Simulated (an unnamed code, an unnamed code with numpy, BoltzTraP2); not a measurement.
# WN2: polar coupling, polarons and model mobilities, part 2 of 2

Estimate the carrier mobilities of WN2 from masses, dielectric constants, phonons and deformation potentials. The cell was relaxed beforehand at this level; its volume lies 3.5 % under that of the starting entry.

unnamed code; DFT LDA, scalar-relativistic, plane waves, PAW.

So far. Step 4 (Deformation potentials): One per cent more volume, by uniform scaling, moves the gap of 1.23 eV by -32 meV. Step 5 (Linear response at Γ): The ions add only 0.03 to the dielectric constant, as the Born charges are small.

### Step 6. Polaron and mobility models (continued)

Isotropic Froehlich model, one effective LO mode; binding, v, w, mass and radius near 0 K, while the mobility takes v and w at 300 K. Polarons, by row:

| carrier | Froehlich alpha | alpha hw (meV) | Feynman binding energy (meV) | v | w | model mass v²/w² (band masses) | radius (Å) | Hellwarth mobility at 300 K (cm²/Vs) |
| --- | --- | --- | --- | --- | --- | --- | --- | --- |
| electron | 0.00209 | 0.165 | 0.165 | 2.95 | 2.95 | 1 | 460 | 52400 |
| hole | 0.00159 | 0.126 | 0.126 | 2.95 | 2.95 | 1 | 689 | 90200 |

300 K, model. Table of mobility by carriers; values in cm²/Vs:

| carriers (cm^-3) | electron, mobility | hole, mobility |
| --- | --- | --- |
| 1.0e15 | 4290 | 39200 |
| 1.0e16 | 3540 | 19000 |
| 1.0e17 | 2080 | 5580 |
| 1.0e18 | 784 | 1310 |
| 1.0e19 | 260 | 389 |
| 1.0e20 | 162 | 171 |

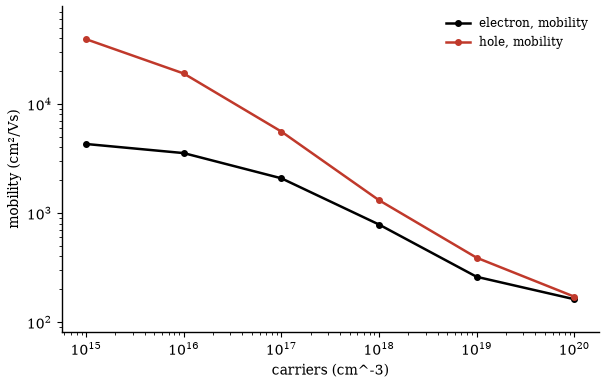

Mobility against carriers.

Models at n = N_ionised = 1e16 cm^-3; no intervalley or optical deformation scattering. Table of electron mobility by temperature; values in cm²/Vs:

| temperature (K) | Hellwarth polaron | acoustic | polar optical | impurity | total |
| --- | --- | --- | --- | --- | --- |
| 100 | 9.2e6 | 25000 | 6.9e7 | 14600 | 6950 |
| 150 | 6.3e5 | 13600 | 3.4e6 | 23700 | 6290 |
| 200 | 1.8e5 | 8840 | 7.1e5 | 33800 | 5230 |
| 300 | 52400 | 4810 | 1.4e5 | 56100 | 3540 |
| 400 | 29300 | 3130 | 55000 | 80800 | 2510 |
| 500 | 20700 | 2240 | 31500 | 1.1e5 | 1870 |
| 700 | 13800 | 1350 | 16800 | 1.7e5 | 1180 |

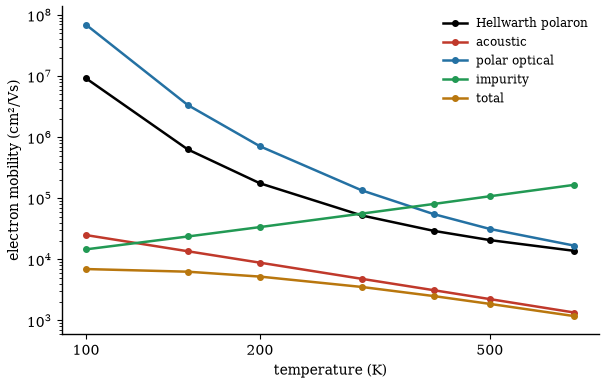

Electron mobility against temperature.

Models at n = N_ionised = 1e16 cm^-3; no intervalley or optical deformation scattering. Hole mobility against temperature; values in cm²/Vs:

| temperature (K) | Hellwarth polaron | acoustic | polar optical | impurity | total |
| --- | --- | --- | --- | --- | --- |
| 100 | 1.6e7 | 4.0e5 | 1.2e8 | 16100 | 14500 |
| 150 | 1.1e6 | 2.2e5 | 5.8e6 | 25800 | 19100 |
| 200 | 3.0e5 | 1.4e5 | 1.2e6 | 36500 | 20700 |
| 300 | 90200 | 77100 | 2.3e5 | 60200 | 19000 |
| 400 | 50400 | 50100 | 95000 | 86400 | 15900 |
| 500 | 35700 | 35800 | 54500 | 1.2e5 | 13200 |
| 700 | 23800 | 21600 | 29000 | 1.8e5 | 9600 |

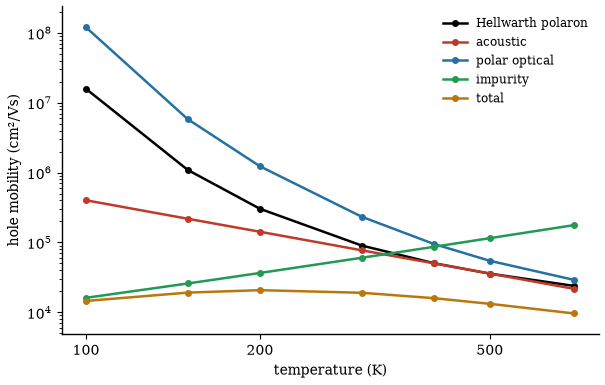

Hole mobility against temperature.

Formulas: α = (e²/4πε₀ħ)(1/ε∞ − 1/ε₀)√(m/2ħω) with the density-of-states mass of one valley; Feynman's variational v and w at temperature (Ōsaka), with Hellwarth's mobility on the conductivity mass; acoustic rate ∝ D² kT g(E)/C; Brooks–Herring impurities; elastic rates added at each energy, and the polar term solved with its in-scattering on Rode's ladder of energies E ± ħω; hydrogenic level 13.6 eV · m/ε₀² on the conductivity mass. The relaxation-time rows were computed again from the same inputs, since a first pass had left out the in-scattering and read low.

The models took:

| Quantity | Value |
| --- | --- |
| masses from | DFT LDA, scalar-relativistic, plane waves, PAW  |
| coupling from | DFT LDA, scalar-relativistic, plane waves, PAW  |
| ε∞ | 13.31  |
| ε static | 13.34  |
| LO energy | 78.83 meV, effective (Hellwarth-Biaggio B) |
| longitudinal modulus | 783 GPa |
| potential reference | deepest semicore band  |
| electron DOS mass | 0.728 m_e, one valley and band |
| electron conductivity mass | 0.547 m_e |
| electron valleys or bands | 6  |
| electron deformation potential | 5.41 eV (0.5 at least) |
| hole DOS mass | 0.425 m_e, one valley and band |
| hole conductivity mass | 0.416 m_e |
| hole valleys or bands | 2  |
| hole deformation potential | 2.32 eV (0.5 at least) |

### Step 7. Results

```yaml
electron_polaron: α = 0.00209, binding 0.165 meV, Hellwarth mobility (polar modes) 52400 cm²/Vs at 300 K
hole_polaron: α = 0.00159, binding 0.126 meV, Hellwarth mobility (polar modes) 90200 cm²/Vs at 300 K
electron_mobility_model_300_k_1e17_cm_minus3: 2080 cm²/Vs
hole_mobility_model_300_k_1e17_cm_minus3: 5580 cm²/Vs
electron_hydrogenic_level: 41.8 meV, effective-mass donor or acceptor, conductivity mass and static constant
electron_bohr_radius: 12.9 Å
hole_hydrogenic_level: 31.8 meV, effective-mass donor or acceptor, conductivity mass and static constant
hole_bohr_radius: 17 Å
froehlich_estimate_of_the_gap_shift: -0.3 meV, zero-point, weak-coupling estimate
wannier_exciton_binding: 18.2, 18.1 meV, with eps_inf and with eps_static
```

The relaxation-time mobilities include in-scattering, computed again from the inputs after a first pass without it. Both carriers couple weakly to the polar modes (α under 1), and a band picture holds. Two models stand side by side: the polaron model dresses the carrier and counts polar modes alone, while the relaxation-time model keeps the bare mass and adds acoustic and impurity scattering, so their mobilities need not agree. Hellwarth's formula also reads low where kT is well under the phonon energy, by about 3kT/2ħω. For electrons at 300 K and 1e16 cm⁻³ the acoustic scattering limits the model's mobility. For holes at 300 K and 1e16 cm⁻³ the impurity scattering limits the model's mobility. The pressure coefficient in the table follows from the strain along each axis, since pressure strains this cell unevenly. The masses differ strongly by direction, which one averaged mobility hides. These are closed-form models on parabolic, isotropic bands, good for trends. They leave out intervalley, optical deformation and piezoelectric scattering, so where polar coupling is weak the mobilities can be several times too high, for holes up to ten times. The order of the valleys is fragile: by their volume potentials in LDA the Γ valley drops below the k = (0.27, 0.27, -0.5) valley at a volume change of about -1.1 %. Semilocal functionals usually give gaps that are too small, and light masses that are too light along with them. Spin–orbit coupling is left out, which can shift and split bands of the heavier elements. Below cubic symmetry pressure strains the axes unequally, so the pressure coefficient is built from the potentials along the axes and differs from −a/B.

Measured cost of this study's runs, whether or not they are used above (unnamed code, LDA, WN2, 3 atoms, k-mesh 12×12×8, cutoff 420 eV), all on 2 threads of Arm Neoverse V2, shared host:

| run | wall time |
| --- | --- |
| cell relaxation | 16 s |
| SCF and states at listed k-points, from a saved state | 6.3 s |
| DFPT phonons | 68 s |

[Launcher and loader lines and one remark on files are left out of these logs.]

[Logs are printed without paths, hosts, clocks, repeated set-up lines and the standing remarks that a program may print on its own settings, such as how far it seeks lower states.]

[Hosts, paths, dates, database ids (printed as entryN), source tags and the programs' standing remarks are cut or masked in the printed files.]
